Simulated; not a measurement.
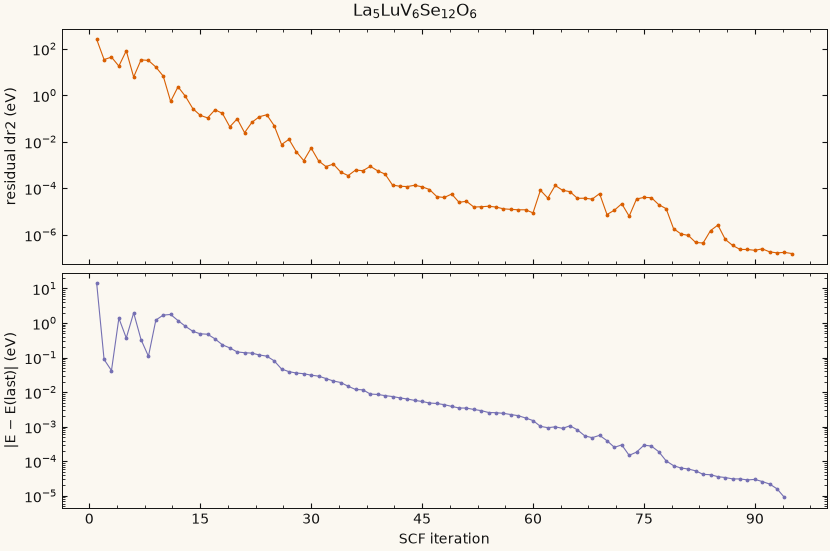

Convergence history. SCF iterations of a calculation: density residual dr2, distance of the Harris–Foulkes energy from its last value. The run: La$_{5}$LuV$_{6}$Se$_{12}$O$_{6}$ (30 atoms in the cell), by the program, DFT PBEsol+U, scalar-relativistic, plane waves, PAW; cutoff 420 eV, 4×4×4 k-mesh, Gaussian smearing of 0.05 eV, collinear spins, U = 3 eV on V d. dr2 is the charge part; the magnetisation has a residual of its own.

It did not finish: the time limit cut it off after 95 iterations. After 3 sharp jumps up on the way, the residual stalls around 2 × 10⁻⁷ from about step 87 on. The program keeps the magnetisation out of the quasi-Newton mixer until iteration 9 and then restarts the mixer with it. The residual starts near 300 and ends near 2 × 10⁻⁷ eV.

Time and hardware: the PBEsol+U cell relaxation behind this (30 atoms in its input) was stopped at its time limit after 13 min of wall time on 8 threads of Intel Xeon 6975P-C (Granite Rapids), with a peak memory of 11 GiB. The host was shared, and the program was a development build.
